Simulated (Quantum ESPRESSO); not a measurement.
# Phonon transport in ZnSe (F-43m) with pw.x and phono3py

How well does the lattice of ZnSe conduct heat, and how do the transport settings change the answer?

Measurements to reproduce:
- thermal conductivity 19 W/m/K near room temperature (given in “Combining the AFLOW GIBBS and Elastic Libraries to efficiently and robustly screen thermo-mechanical properties of solids”, 2017, arXiv:1611.05714)

Calculated with Quantum ESPRESSO 7.5; DFT LDA, scalar-relativistic, plane waves, GBRV ultrasoft pseudopotentials.

The experiments to compare with:

“Phonon-based partition of (ZnSe-like) semiconductor mixed crystals on approach to their pressure-induced structural transition” (2020, arxiv:2008.07187) quotes from earlier work for ZnSe, zincblende (pure ZnSe, earlier work): Raman mode (TO) about 207 cm⁻¹ [Literature Raman frequency quoted as a normalising parameter in the cross-section model].

### 1. Starting point

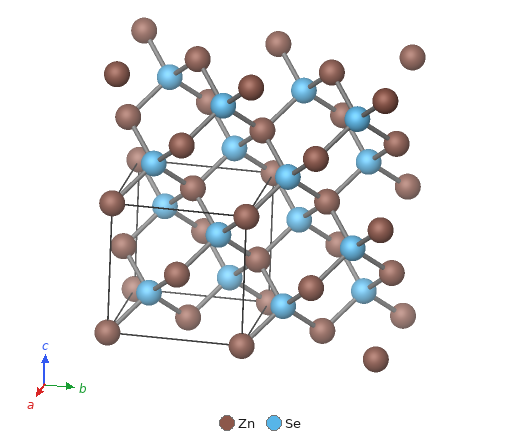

The starting structure, seen slightly off an axis (zinc brown, selenium blue). 1×2×2 cells are drawn. This picture shows the conventional cell, with its axes. Bonds to atoms that aren't drawn are left out. Some periodic images of atoms are drawn too.

### 2. Probe on a coarse mesh

A cheap single point shows whether the cell is a metal or an insulator and how far it is from rest; that sets the k-mesh and the occupations of what follows.

probe.in

```
&CONTROL
  calculation = 'scf'
  prefix      = 'x'
  outdir      = './tmp'
  pseudo_dir  = './pseudo'
  tprnfor     = .true.
  tstress     = .true.
  verbosity   = 'high'
/
&SYSTEM
  ibrav       = 0
  nat         = 2
  ntyp        = 2
  ecutwfc     = 45.0
  ecutrho     = 270.0
  occupations = 'smearing'
  smearing    = 'gaussian'
  degauss     = 0.01
/
&ELECTRONS
  conv_thr         = 1.0d-07
  mixing_beta      = 0.7
  electron_maxstep = 100
/
ATOMIC_SPECIES
 Zn     65.3800  Zn.upf
 Se     78.9710  Se.upf
CELL_PARAMETERS angstrom
     0.000000000    2.833800000    2.833800000
     2.833800000    0.000000000    2.833800000
     2.833800000    2.833800000    0.000000000
ATOMIC_POSITIONS crystal
 Zn     0.000000000   0.000000000   0.000000000
 Se     0.250000000   0.250000000   0.250000000
K_POINTS automatic
 6 6 6 0 0 0
```

Launch:

```
$ OMP_NUM_THREADS=1 mpirun -n 8 pw.x -nk 8 -in probe.in > probe.out
```

What it wrote:

```text
Program PWSCF v.7.5

     This program is part of the open-source Quantum ESPRESSO suite
     for quantum simulation of materials; please cite
         "P. Giannozzi et al., J. Phys.:Condens. Matter 21 395502 (2009);
         "P. Giannozzi et al., J. Phys.:Condens. Matter 29 465901 (2017);
         "P. Giannozzi et al., J. Chem. Phys. 152 154105 (2020);
     in publications or presentations arising from this work. More details at

     Message from routine setup:
     using ibrav=0 with symmetry is DISCOURAGED, use correct ibrav instead

     G-vector sticks info
     --------------------
     sticks:   dense  smooth     PW     G-vecs:    dense   smooth      PW
     Sum        1069     721    211                23049    12507    2109

     Using Slab Decomposition

     bravais-lattice index     =            0
     lattice parameter (alat)  =       7.5733  a.u.
     unit-cell volume          =     307.1384 (a.u.)^3
     number of atoms/cell      =            2
     number of atomic types    =            2
     number of electrons       =        26.00
     number of Kohn-Sham states=           17
     kinetic-energy cutoff     =      45.0000  Ry
     charge density cutoff     =     270.0000  Ry
     scf convergence threshold =      1.0E-07
     mixing beta               =       0.7000
     number of iterations used =            8  plain     mixing
     Exchange-correlation= SLA  PZ   NOGX NOGC
                           (   1   1   0   0   0   0   0)

     celldm(1)=   7.573263  celldm(2)=   0.000000  celldm(3)=   0.000000
     celldm(4)=   0.000000  celldm(5)=   0.000000  celldm(6)=   0.000000

     crystal axes: (cart. coord. in units of alat)
               a(1) = (   0.000000   0.707107   0.707107 )
               a(2) = (   0.707107   0.000000   0.707107 )
               a(3) = (   0.707107   0.707107   0.000000 )

     reciprocal axes: (cart. coord. in units 2 pi/alat)
               b(1) = ( -0.707107  0.707107  0.707107 )
               b(2) = (  0.707107 -0.707107  0.707107 )
               b(3) = (  0.707107  0.707107 -0.707107 )

     PseudoPot. # 1 for Zn read from file:
     ./pseudo/Zn.upf
     Pseudo is Ultrasoft, Zval = 20.0
     Using radial grid of  943 points,  6 beta functions with:
                l(1) =   0
                l(2) =   0
                l(3) =   1
                l(4) =   1
                l(5) =   2
                l(6) =   2
     Q(r) pseudized with  8 coefficients,  rinner =    1.100   1.100   1.100
                                                       1.100   1.100

     PseudoPot. # 2 for Se read from file:
     ./pseudo/Se.upf
     Pseudo is Ultrasoft + core correction, Zval =  6.0
     Using radial grid of  877 points,  6 beta functions with:
                l(1) =   0
                l(2) =   0
                l(3) =   1
                l(4) =   1
                l(5) =   2
                l(6) =   2
     Q(r) pseudized with  8 coefficients,  rinner =    1.300   1.300   1.300
                                                       1.300   1.300

     atomic species   valence    mass     pseudopotential
     Zn               20.00    65.38000     Zn( 1.00)
     Se                6.00    78.97100     Se( 1.00)

     24 Sym. Ops. (no inversion) found

                                    s                        frac. trans.

      isym =  1     identity

 cryst.   s( 1) = (     1          0          0      )
                  (     0          1          0      )
                  (     0          0          1      )

 cart.    s( 1) = (  1.0000000 -0.0000000  0.0000000 )
                  ( -0.0000000  1.0000000  0.0000000 )
                  ( -0.0000000  0.0000000  1.0000000 )

      isym =  2     180 deg rotation - cart. axis [0,0,1]

 cryst.   s( 2) = (     0          1         -1      )
                  (     1          0         -1      )
                  (     0          0         -1      )

 cart.    s( 2) = ( -1.0000000  0.0000000  0.0000000 )
                  (  0.0000000 -1.0000000  0.0000000 )
                  (  0.0000000 -0.0000000  1.0000000 )

      isym =  3     180 deg rotation - cart. axis [0,1,0]

 cryst.   s( 3) = (     0         -1          1      )
                  (     0         -1          0      )
                  (     1         -1          0      )

 cart.    s( 3) = ( -1.0000000 -0.0000000 -0.0000000 )
                  (  0.0000000  1.0000000 -0.0000000 )
                  (  0.0000000  0.0000000 -1.0000000 )

      isym =  4     180 deg rotation - cart. axis [1,0,0]

 cryst.   s( 4) = (    -1          0          0      )
                  (    -1          0          1      )
                  (    -1          1          0      )

 cart.    s( 4) = (  1.0000000  0.0000000 -0.0000000 )
                  ( -0.0000000 -1.0000000 -0.0000000 )
                  ( -0.0000000 -0.0000000 -1.0000000 )

      isym =  5     120 deg rotation - cart. axis [-1,-1,-1]

 cryst.   s( 5) = (     0          0          1      )
[...]
cart.    s( 5) = (  0.0000000  1.0000000 -0.0000000 )
[...]
isym =  6     120 deg rotation - cart. axis [-1,1,1]

 cryst.   s( 6) = (     1         -1          0      )
[...]
cart.    s( 6) = ( -0.0000000 -1.0000000 -0.0000000 )
[...]
isym =  7     120 deg rotation - cart. axis [1,1,-1]

 cryst.   s( 7) = (    -1          1          0      )
[...]
cart.    s( 7) = ( -0.0000000  1.0000000  0.0000000 )
[...]
isym =  8     120 deg rotation - cart. axis [1,-1,1]

 cryst.   s( 8) = (     0          0         -1      )
[...]
cart.    s( 8) = (  0.0000000 -1.0000000  0.0000000 )
[...]
isym =  9     120 deg rotation - cart. axis [1,1,1]

 cryst.   s( 9) = (     0          1          0      )
[...]
cart.    s( 9) = ( -0.0000000  0.0000000  1.0000000 )
[...]
isym = 10     120 deg rotation - cart. axis [-1,1,-1]

 cryst.   s(10) = (    -1          0          1      )
[...]
cart.    s(10) = (  0.0000000 -0.0000000  1.0000000 )
[...]
isym = 11     120 deg rotation - cart. axis [1,-1,-1]

 cryst.   s(11) = (     1          0         -1      )
[...]
cart.    s(11) = (  0.0000000  0.0000000 -1.0000000 )
[...]
isym = 12     120 deg rotation - cart. axis [-1,-1,1]

 cryst.   s(12) = (     0         -1          0      )
[...]
cart.    s(12) = ( -0.0000000 -0.0000000 -1.0000000 )
[...]
1.0000   1.0000   1.0000   1.0000   1.0000   0.0000   0.0000   0.0000
     0.0000

          k = 0.2357 0.2357-0.2357 (  1561 PWs)   bands (ev):

  -118.4257 -73.0571 -73.0569 -73.0569  -6.7215  -0.5539  -0.5539  -0.4546
    -0.2556  -0.2556   1.8985   5.3477   5.3477   8.5153  12.4175  12.4175
    13.4105

     occupation numbers
     1.0000   1.0000   1.0000   1.0000   1.0000   1.0000   1.0000   1.0000
     1.0000   1.0000   1.0000   1.0000   1.0000   0.0000   0.0000   0.0000
     0.0000

          k =-0.3536-0.3536 0.3536 (  1568 PWs)   bands (ev):

  -118.4257 -73.0571 -73.0570 -73.0570  -6.4968  -0.5381  -0.5381  -0.2439
    -0.2439  -0.1053   0.7349   5.1588   5.1588   8.3779  12.3248  12.3248
    14.3738

     occupation numbers
     1.0000   1.0000   1.0000   1.0000   1.0000   1.0000   1.0000   1.0000
     1.0000   1.0000   1.0000   1.0000   1.0000   0.0000   0.0000   0.0000
     0.0000

          k = 0.2357 0.0000-0.0000 (  1551 PWs)   bands (ev):

[...]
12.8585

     occupation numbers
[...]
0.0000

          k = 0.3536 0.1179-0.1179 (  1560 PWs)   bands (ev):

[...]
13.5134

     occupation numbers
[...]
0.0000

          k =-0.2357-0.4714 0.4714 (  1567 PWs)   bands (ev):

[...]
13.8723

     occupation numbers
[...]
0.0000

          k =-0.1179-0.3536 0.3536 (  1569 PWs)   bands (ev):

[...]
13.5574

     occupation numbers
[...]
0.0000

          k = 0.0000-0.2357 0.2357 (  1558 PWs)   bands (ev):

[...]
occupation numbers
[...]
k = 0.4714 0.0000-0.0000 (  1580 PWs)   bands (ev):

[...]
occupation numbers
[...]
k =-0.1179-0.5893 0.5893 (  1582 PWs)   bands (ev):

[...]
occupation numbers
[...]
k =-0.0000-0.4714 0.4714 (  1568 PWs)   bands (ev):

[...]
occupation numbers
[...]
k =-0.7071 0.0000 0.0000 (  1588 PWs)   bands (ev):

[...]
17.1167

     occupation numbers
[...]
0.0000

          k =-0.2357-0.4714 0.7071 (  1564 PWs)   bands (ev):

[...]
15.0257

     occupation numbers
[...]
0.0000

          k =-0.1179-0.3536 0.5893 (  1566 PWs)   bands (ev):

  -118.4257 -73.0571 -73.0570 -73.0569  -6.2950  -0.5126  -0.4602  -0.2987
    -0.2675  -0.0187   1.2200   3.1512   4.1299  10.6818  11.4442  13.0249
    14.8727

     occupation numbers
     1.0000   1.0000   1.0000   1.0000   1.0000   1.0000   1.0000   1.0000
     1.0000   1.0000   1.0000   1.0000   1.0000   0.0000   0.0000   0.0000
     0.0000

          k =-0.7071 0.2357 0.0000 (  1578 PWs)   bands (ev):

  -118.4257 -73.0571 -73.0571 -73.0570  -6.2239  -0.5262  -0.4138  -0.3408
    -0.2477   0.0078   1.2537   3.3721   3.4445  10.3469  10.7161  14.1474
    14.4841

     occupation numbers
     1.0000   1.0000   1.0000   1.0000   1.0000   1.0000   1.0000   1.0000
     1.0000   1.0000   1.0000   1.0000   1.0000   0.0000   0.0000   0.0000
     0.0000

     the Fermi energy is     6.5573 ev

!    total energy              =    -504.52403001 Ry
     estimated scf accuracy    <       0.00000002 Ry
     smearing contrib. (-TS)   =      -0.00000000 Ry
     internal energy E=F+TS    =    -504.52403001 Ry

     The total energy is F=E-TS. E is the sum of the following terms:
     one-electron contribution =    -469.97346078 Ry
     hartree contribution      =     240.90984159 Ry
     xc contribution           =     -70.84592314 Ry
     ewald contribution        =    -204.61448768 Ry

     convergence has been achieved in   6 iterations

     Forces acting on atoms (cartesian axes, Ry/au):

     atom    1 type  1   force =     0.00000000    0.00000000    0.00000000
     atom    2 type  2   force =     0.00000000    0.00000000    0.00000000
     The non-local contrib.  to forces
     atom    1 type  1   force =    -0.00000000   -0.00000000    0.00000000
     atom    2 type  2   force =    -0.00000000   -0.00000000    0.00000000
     The ionic contribution  to forces
     atom    1 type  1   force =     0.00000000    0.00000000    0.00000000
     atom    2 type  2   force =     0.00000000    0.00000000   -0.00000000
     The local contribution  to forces
     atom    1 type  1   force =     0.00000000    0.00000000    0.00000000
     atom    2 type  2   force =     0.00000000    0.00000000    0.00000000
     The core correction contribution to forces
     atom    1 type  1   force =     0.00000000    0.00000000    0.00000000
     atom    2 type  2   force =     0.00000000   -0.00000000    0.00000000
     The Hubbard contrib.    to forces
     atom    1 type  1   force =     0.00000000    0.00000000    0.00000000
     atom    2 type  2   force =     0.00000000    0.00000000    0.00000000
     The SCF correction term to forces
     atom    1 type  1   force =     0.00000000    0.00000000    0.00000000
     atom    2 type  2   force =    -0.00000000   -0.00000000   -0.00000000

     Total force =     0.000000     Total SCF correction =     0.000000

     Computing stress (Cartesian axis) and pressure

          total   stress  (Ry/bohr**3)                   (kbar)     P=      -33.39
  -0.00022697   0.00000000  -0.00000000          -33.39        0.00       -0.00
   0.00000000  -0.00022697   0.00000000            0.00      -33.39        0.00
  -0.00000000   0.00000000  -0.00022697           -0.00        0.00      -33.39

     kinetic stress (kbar)  14924.32     -0.00      0.00
                               -0.00  14924.32     -0.00
                                0.00     -0.00  14924.32

     local   stress (kbar) -14744.53      0.00      0.00
                                0.00 -14744.53      0.00
                                0.00      0.00 -14744.53

     nonloc. stress (kbar)   1367.16     -0.00      0.00
                               -0.00   1367.16      0.00
                                0.00      0.00   1367.16

     hartree stress (kbar)  38461.55     -0.00     -0.00
                               -0.00  38461.55      0.00
                               -0.00      0.00  38461.55

     exc-cor stress (kbar)   4640.18      0.00      0.00
                                0.00   4640.18      0.00
                                0.00      0.00   4640.18

     corecor stress (kbar) -12015.11      0.00      0.00
                                0.00 -12015.11      0.00
                                0.00      0.00 -12015.11

     ewald   stress (kbar) -32666.95      0.00      0.00
                                0.00 -32666.95      0.00
                                0.00      0.00 -32666.95

     hubbard stress (kbar)      0.00      0.00      0.00
                                0.00      0.00      0.00
                                0.00      0.00      0.00

     DFT-D   stress (kbar)      0.00      0.00      0.00
[...]
XDM     stress (kbar)      0.00      0.00      0.00
[...]
dft-nl  stress (kbar)      0.00      0.00      0.00
                                0.00      0.00      0.00
                                0.00      0.00      0.00

     TS-vdW  stress (kbar)      0.00      0.00      0.00
                                0.00      0.00      0.00
                                0.00      0.00      0.00

     MDB     stress (kbar)      0.00      0.00      0.00
                                0.00      0.00      0.00
                                0.00      0.00      0.00

     3D-RISM stress (kbar)      0.00      0.00      0.00
                                0.00      0.00      0.00
                                0.00      0.00      0.00

     Writing all to output data dir ./tmp/x.save/ :
     XML data file, charge density, pseudopotentials, collected wavefunctions

   JOB DONE.
```

Run time: 5.5 s. Hardware: 8 MPI ranks of Arm Neoverse N1, shared host.

This step gave:

```
volume per atom   : 22.76 Å³
pressure          : -3.339 GPa
gap on the k-mesh : 1.021 eV
```

The start is under -3.3 GPa at this level and looks like an insulator or semiconductor on this mesh.

(Part 1 of 5 ends here.)

[Logs are printed without paths, hosts, clocks, repeated set-up lines and the standing remarks that a program may print on its own settings, such as how far it seeks lower states.]

[Hosts, paths, dates, database ids (printed as entryN), source tags and the programs' standing remarks are cut or masked in the printed files.]

[A step with changed settings may run another functional than the one named; its input shows which.]

[Of the runs on displaced cells, only some may be shown.]
